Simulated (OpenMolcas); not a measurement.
## BNH4: energy and gradient calculation

- system: BNH4 (BH2(NH2))
- method: PBE0/3-21G, RKS (OpenMolcas 26.06)

The geometry comes from this level: GFN2-xTB.

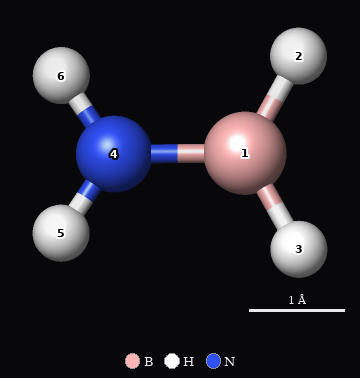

The structure (ball-and-stick view, seen on its broad side; atoms are numbered from 1 in the order of the input).

## Input file
```
* BH4N Kohn-Sham DFT
&GATEWAY
BasLib
$CurrDir
Coord
6
bohr
B      0.64619185     1.12467050     0.00689750
H      2.51354362     1.27424233     1.18568976
H     -0.14853247     2.82857986    -1.16049971
N     -0.65269251    -1.13141683    -0.00731324
H     -2.26634854    -1.41839063    -0.97332234
H     -0.09218084    -2.67766633     0.94856693
Basis
3-21G
Group
NoSym
&SEWARD
GridInput
Grid=UltraFine
End of Grid
&SCF
KSDFT
PBE0
Thresholds
1e-10 1e-07 1e-07 1e-05
PrOrbitals
0
&ALASKA
```

Machine: 1 thread of Arm Neoverse V2, 24 GiB of memory available, shared host.

Run as:
```bash
export MOLCAS_MEM=1860
pymolcas calc.input > calc.log
```

## Output
```
--- Start Module: gateway ---

                                              &GATEWAY

                       available to each process: 1.9 GB of memory, 1 thread

 Basis Set     1 Label: B.3-21G
 Basis set is read from library:.
 basistype.tbl is not found

 Basis Set     2 Label: H.3-21G
 Basis set is read from library:.
 basistype.tbl is not found

 Basis Set     3 Label: N.3-21G
 Basis set is read from library:.
 basistype.tbl is not found

 Basis Set     4 Label: H.3-21G
 Basis set is read from library:.
 basistype.tbl is not found

++    Symmetry information:
      ---------------------

                    Character Table for C1

                             E
                    a        1  x, y, xy, Rz, z, xz, Ry, yz, Rx, I
--

++    Basis set information:
      ----------------------

      Basis set label: B.3-21G.........

      Electronic valence basis set:
      ------------------
      Associated Effective Charge   5.000000 au
      Associated Actual Charge      5.000000 au
      Nuclear Model: Point charge

      Shell  nPrim  nBasis  Cartesian Spherical Contaminant
         s       6       3        X
         p       3       2        X

      Basis set label: H.3-21G.........

      Electronic valence basis set:
      ------------------
      Associated Effective Charge   1.000000 au
      Associated Actual Charge      1.000000 au
      Nuclear Model: Point charge

      Shell  nPrim  nBasis  Cartesian Spherical Contaminant
         s       3       2        X

      Basis set label: N.3-21G.........

      Electronic valence basis set:
      ------------------
      Associated Effective Charge   7.000000 au
      Associated Actual Charge      7.000000 au
      Nuclear Model: Point charge

      Shell  nPrim  nBasis  Cartesian Spherical Contaminant
         s       6       3        X
         p       3       2        X

      Basis set label: H.3-21G.........

      Electronic valence basis set:
      ------------------
      Associated Effective Charge   1.000000 au
      Associated Actual Charge      1.000000 au
      Nuclear Model: Point charge

      Shell  nPrim  nBasis  Cartesian Spherical Contaminant
         s       3       2        X
--

++    Molecular structure info:
      -------------------------

                    ************************************************
                    **** Cartesian Coordinates / bohr, angstrom ****
                    ************************************************

     Center  Label                x              y              z                     x              y              z
        1      B1               0.646192       1.124670       0.006897              0.341950       0.595150       0.003650
        2      H2               2.513544       1.274242       1.185690              1.330110       0.674300       0.627440
        3      H3              -0.148532       2.828580      -1.160500             -0.078600       1.496820      -0.614110
        4      N4              -0.652693      -1.131417      -0.007313             -0.345390      -0.598720      -0.003870
        5      H5              -2.266349      -1.418391      -0.973322             -1.199300      -0.750580      -0.515060
        6      H6              -0.092181      -2.677666       0.948567             -0.048780      -1.416960       0.501960

                    ***************************************
                    *    InterNuclear Distances / bohr    *
                    ***************************************

               1 B1            2 H2            3 H3            4 N4            5 H5            6 H6
    1 B1       0.000000
    2 H2       2.213352        0.000000
    3 H3       2.213077        3.873915        0.000000
    4 N4       2.603312        4.151566        4.155188        0.000000
    5 H5       3.988845        5.895674        4.749415        1.902476        0.000000
    6 H6       3.986189        4.739579        5.896616        1.902306        3.163296        0.000000

                    *******************************************
                    *    InterNuclear Distances / angstrom    *
                    *******************************************

               1 B1            2 H2            3 H3            4 N4            5 H5            6 H6
    1 B1       0.000000
    2 H2       1.171255        0.000000
    3 H3       1.171110        2.049988        0.000000
    4 N4       1.377613        2.196914        2.198831        0.000000
    5 H5       2.110806        3.119856        2.513282        1.006747        0.000000
    6 H6       2.109400        2.508077        3.120355        1.006657        1.673944        0.000000

                    **************************************
                    *    Valence Bond Angles / degree    *
                    **************************************
                          Atom centers                 Phi
                      2 H2       1 B1       3 H3       122.13
                      2 H2       1 B1       4 N4       118.84
                      3 H3       1 B1       4 N4       119.02
                      1 B1       4 N4       5 H5       123.83
                      1 B1       4 N4       6 H6       123.69
                      5 H5       4 N4       6 H6       112.49

           ***************************************************************
           *              Valence Dihedral Angles / degree               *
           ***************************************************************
                    Atom centers                       Phi1     Phi2     Theta
           2 H2       1 B1       4 N4       5 H5        118.84   123.83  -179.81
           2 H2       1 B1       4 N4       6 H6        118.84   123.69     0.18
           3 H3       1 B1       4 N4       5 H5        119.02   123.83     0.09
           3 H3       1 B1       4 N4       6 H6        119.02   123.69  -179.91
--

            Nuclear Potential Energy             32.53547655 au

--- Stop Module: gateway /rc=_RC_ALL_IS_WELL_ ---

--- Start Module: seward ---

                                              &SEWARD

                       available to each process: 1.9 GB of memory, 1 thread

               SEWARD will generate:
                  Multipole Moment integrals up to order  2
                  Kinetic Energy integrals
                  Nuclear Attraction integrals (point charge)
                  One-Electron Hamiltonian integrals
                  Velocity integrals
                  Orbital angular momentum around ( -0.0695  -0.1189  -0.0009 )
                  Velocity quadrupole around ( -0.0695  -0.1189  -0.0009 )
                  Two-Electron Repulsion integrals

                   Integrals are discarded if absolute value <: 1.00E-14
                   Integral cutoff threshold is set to       <: 1.00E-16

            Nuclear Potential Energy             32.53547655 au

      Basis set specifications :
      Symmetry species         a
      Basis functions           26

--- Stop Module: seward /rc=_RC_ALL_IS_WELL_ ---

--- Start Module: scf ---

                                                &SCF

                       available to each process: 1.9 GB of memory, 1 thread

 ###############################################################################
 ###     Minimized-density-differences option turned off!                    ###
 ###############################################################################
++    Input section:
      --------------

      Header of the integral files:

      Cartesian coordinates in angstrom:
      -----------------------------------------------------
      No.  Label        X            Y            Z
      -----------------------------------------------------
       1   B1         0.34195000   0.59515000   0.00365000
       2   H2         1.33011000   0.67430000   0.62744000
       3   H3        -0.07860000   1.49682000  -0.61411000
       4   N4        -0.34539000  -0.59872000  -0.00387000
       5   H5        -1.19930000  -0.75058000  -0.51506000
       6   H6        -0.04878000  -1.41696000   0.50196000
      -----------------------------------------------------
      Nuclear repulsion energy =   32.53547655
--

++    Orbital specifications:
      -----------------------

      Symmetry species               1
                                     a
      Frozen orbitals                0
      Occupied orbitals              8
      Secondary orbitals            18
      Deleted orbitals               0
      Total number of orbitals      26
      Number of basis functions     26
--

      Molecular charge                           0.000

      Numerical integration parameters
      --------------------------------
      Radial quadrature type:                         MHL
      Size of radial grid:                            99
      Lebedev angular grid:                           41
      Angular grid pruned with the crowding factor:  1.00E+10
                                 and fading factor:  1.00E+01
      Screening threshold for integral computation:   1.00E-11
      Radial quadrature accuracy:                     1.00E-25
      Maximum batch size:                             128
      AO values are stored on disk
      The same grid will be used for all iterations.

      DFT functional specifications
      -----------------------------
      Using Libxc version: 6.2.2
      Please cite the following reference:
      S. Lehtola, C. Steigemann, M. J.T. Oliveira, and M. A.L. Marques.,  SoftwareX 7, 1–5 (2018) doi:10.1016/j.softx.2017.11.002

      * PBEH (PBE0)

++    Optimization specifications:
      ----------------------------

      SCF Algorithm: Conventional
      D(i)-D(i-1) density differences are used
      Number of density matrices in core                 5
      Maximum number of NDDO SCF iterations            400
      Maximum number of HF SCF iterations              400
      Threshold for SCF energy change             1.00E-10
      Threshold for density matrix                1.00E-07
      Threshold for Fock matrix                   1.00E-07
      Threshold for linear dependence             1.00E-09
      Threshold at which DIIS is turned on        1.50E-01
      Maximum depth in the DIIS procedure                5
      Maximum depth in the BFGS Hessian update          30
      Threshold at which QNR/C2DIIS is turned on  7.50E-02
      Threshold for Norm(delta) (QNR/C2DIIS)      1.00E-05
      All orbitals punched on: SCFORB
--

      Input vectors read from INPORB
      Orbital file label: *Guess orbitals

++ Convergence information
                                   PBE0       iterations: Energy and convergence statistics

Iter     Tot. PBE0       One-elec.       Two-elec.     Energy      Max Dij or  Max Fij      DNorm      TNorm      AccCon     Time
         Energy          Energy          Energy        Change      Delta Norm                                                in Sec.
   1   -81.301540513  -181.508776533    67.671759467   0.00E+00    3.20E-01*   2.31E-01*    4.13E+00   4.64E+01   None         0.
   2   -81.437752389  -182.666228335    68.692999393  -1.36E-01*   3.31E-01*   7.63E-02*    1.34E+00   4.67E+01   EDIIS        0.
   3   -81.435273899  -183.268808505    69.298058053   2.48E-03*   3.46E-02*   3.59E-02*    7.79E-01   4.70E+01   EDIIS        0.
   4   -81.477544479  -182.344081730    68.331060698  -4.23E-02*   2.83E-02*   1.02E-02*    1.80E-01   4.67E+01   c2DIIS       0.
   5   -81.478393268  -182.817904720    68.804034899  -8.49E-04*   2.22E-02*   7.29E-03*    1.21E-01   4.68E+01   QNRc2DIIS    0.
   6   -81.478516075  -182.493271834    68.479279207  -1.23E-04*   1.08E-02*   7.45E-03*    8.80E-02   4.67E+01   QNRc2DIIS    0.
   7   -81.478846067  -182.658152474    68.643829853  -3.30E-04*   2.73E-03*   1.71E-03*    4.03E-02   4.68E+01   QNRc2DIIS    0.
   8   -81.478865245  -182.649781176    68.635439379  -1.92E-05*   2.87E-05*   1.40E-05*    8.70E-03   4.68E+01   QNRc2DIIS    0.
   9   -81.478865246  -182.649754154    68.635412355  -1.79E-09*   6.51E-06    1.54E-06*    1.60E-04   4.68E+01   QNRc2DIIS    0.
  10   -81.478865246  -182.649736816    68.635395016  -4.23E-11    1.15E-06    4.10E-07*    4.33E-05   4.68E+01   QNRc2DIIS    0.
  11   -81.478865246  -182.649738112    68.635396313  -2.07E-12    4.11E-08    1.43E-08     7.85E-06   4.68E+01   QNRc2DIIS    0.

       Convergence after  11 Iterations
--

 *****************************************************************************************************************************
 *                                             SCF/KS-DFT Program, Final results                                             *
 *                                                       Final Results                                                       *
 *****************************************************************************************************************************

::    Total KS-DFT energy                             -81.4788652464
      One-electron energy                            -182.6497381123
      Two-electron energy                              68.6353963129
      Nuclear repulsion energy                         32.5354765530
      Kinetic energy (interpolated)                    80.8019112644
      Virial theorem                                    1.0083779452
      Total spin, S(S+1)                                0.0000000000
      Total spin, S                                     0.0000000000
      Max non-diagonal density matrix element           0.0000000422
      Max non-diagonal Fock matrix element              0.0000000023

      No orbitals printed

++    Molecular charges:
      ------------------

      Mulliken charges per centre
      ---------------------------

                B1      H2      H3      N4      H5      H6
      Total    4.8642  1.0115  1.0113  7.7545  0.6793  0.6792

      N-E      0.1358 -0.0115 -0.0113 -0.7545  0.3207  0.3208

      Total electronic charge=   16.000000

      Total            charge=   -0.000000
--

++    Molecular properties:
      ---------------------

      Charge (e):
                      =   -0.0000
      Dipole Moment (debye):
      Origin of the operator (angstrom)=   -0.0368   -0.0629   -0.0005
                   X= -1.1987E+00               Y= -2.0805E+00               Z= -1.2548E-02           Total=  2.4011E+00
      Quadrupole Moment (debye*angstrom):
      Origin of the operator (angstrom)=   -0.0368   -0.0629   -0.0005
                  XX= -1.3341E+01              XY=  3.3389E-01              XZ=  6.6856E-01              YY= -1.2939E+01
                  YZ= -3.7748E-01              ZZ= -1.3941E+01
      In traceless form (debye*angstrom)
                  XX=  9.8948E-02              XY=  5.0084E-01              XZ=  1.0028E+00              YY=  7.0140E-01
                  YZ= -5.6623E-01              ZZ= -8.0035E-01
--

--- Stop Module: scf /rc=_RC_ALL_IS_WELL_ ---
--- Module scf spent 3 seconds ---

--- Start Module: alaska ---

                                              &ALASKA

                       available to each process: 1.9 GB of memory, 1 thread

                     Threshold for contributions to the gradient: 1.000E-07

                    ********************************************
                    * Symmetry Adapted Cartesian Displacements *
                    ********************************************

           Irreducible representation : a
           Basis function(s) of irrep: x, y, xy, Rz, z, xz, Ry, yz, Rx, I

 Basis Label        Type   Center Phase
   1   B1           x         1     1
   2   B1           y         1     1
   3   B1           z         1     1
   4   H2           x         2     1
   5   H2           y         2     1
   6   H2           z         2     1
   7   H3           x         3     1
   8   H3           y         3     1
   9   H3           z         3     1
  10   N4           x         4     1
  11   N4           y         4     1
  12   N4           z         4     1
  13   H5           x         5     1
  14   H5           y         5     1
  15   H5           z         5     1
  16   H6           x         6     1
  17   H6           y         6     1
  18   H6           z         6     1

                     No automatic utilization of translational and rotational invariance of the energy is employed.

 DFT contribution computed for a moving grid.

 Conventional ERI gradients!

 **************************************************
 *              Molecular gradients               *
 **************************************************

  Irreducible representation: a
 ------------------------------------------------------------------------------------------
                              X                       Y                       Z
 ------------------------------------------------------------------------------------------
  B1               -2.91011720208489E-03   -4.72362289862449E-03   -1.84655158303355E-05
  H2               -1.21215372702377E-02   -1.75981754274523E-03   -7.48848247915546E-03
  H3                4.65263738329935E-03   -1.14224569000696E-02    7.39290945132876E-03
  N4                6.97932171133830E-03    1.19574823790729E-02    1.03115996470060E-04
  H5                7.87605725681484E-03   -6.86258627443426E-04    5.40620472728759E-03
  H6               -4.47636187913170E-03    6.63467358979775E-03   -5.39528218009999E-03
 ------------------------------------------------------------------------------------------

--- Stop Module: alaska /rc=_RC_ALL_IS_WELL_ ---
--- Module alaska spent 1 second ---

.##################.
.# Happy landing! #.
.##################.

    Timing: Wall=5.80 User=4.77 System=0.97
```

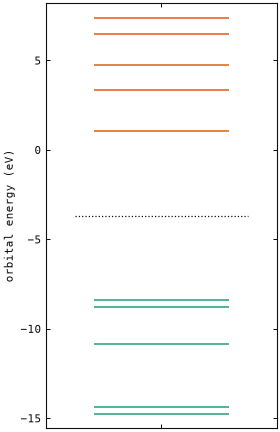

Orbital energies near the frontier; the dotted line parts filled from empty levels, and levels within 0.02 eV of each other stand side by side. Highest filled −8.40 eV, lowest empty 1.02 eV, 9.42 eV apart.

## Summary

```tsv
quantity	value
outcome	converged
total energy	−81.478865 hartree
basis functions	26
largest force	0.739 eV/Å
HOMO	−8.40 eV
LUMO	1.02 eV
dipole moment	2.40 debye
wall time	6 s
peak memory	0.37 GiB
```
